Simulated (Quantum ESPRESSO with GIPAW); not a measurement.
# Why O(1) and O(2) differ in the NMR of YC₃H₃O₆

YC₃H₃O₆ (space group R3m, No. 160). The magnetic shielding tensors come from a GIPAW calculation (PBEsol, Quantum ESPRESSO), after the atoms had been relaxed in the given cell. The method adds up four parts: the currents of the core electrons, of the valence electrons as smooth waves, and two corrections for what these waves miss close to the nucleus, one diamagnetic and one paramagnetic.

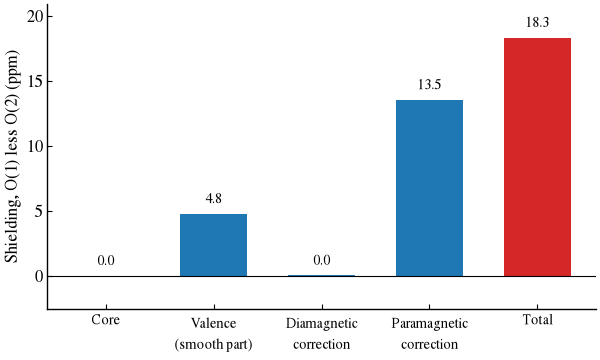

```
site                         neighbours   core  valence  diamagnetic corr. paramagnetic corr. shielding (ppm)
O(2)  one C and one Y at 1.26 to 2.39 Å  270.5    −26.1               17.7              −340.0            −77.9
O(1)  one C and two Y at 1.28 to 2.56 Å  270.5    −21.3               17.7              −326.5            −59.6
```

O(1) is shielded by 18.3 ppm more than O(2). Most of this, 13.5 ppm, comes from the paramagnetic correction. The core, though it shields strongly, is taken from the free atom and drops out of the difference. The paramagnetic part depends on how easily the field mixes filled with empty states around the atom, which is where neighbours and bonds tell. The structure is taken as given: this run doesn't tell whether it is the form that the compound takes at room conditions.

Measured cost of this study's runs, whether or not they are used above (PBEsol, YH3C3O6, 13 atoms, k-mesh 5×5×5, cutoff 55 Ry), all on 4 MPI ranks of Arm Neoverse V1, shared host:

| program | run | wall time |
| --- | --- | --- |
| Quantum ESPRESSO's pw.x | SCF | 3.4 min |
| Quantum ESPRESSO's gipaw.x | NMR shieldings | 19 min |

Each time is that of one step. Some steps read the files of earlier runs, which need not all be listed here.

[This study's Quantum ESPRESSO runs used a patched development version (8.0dev).]
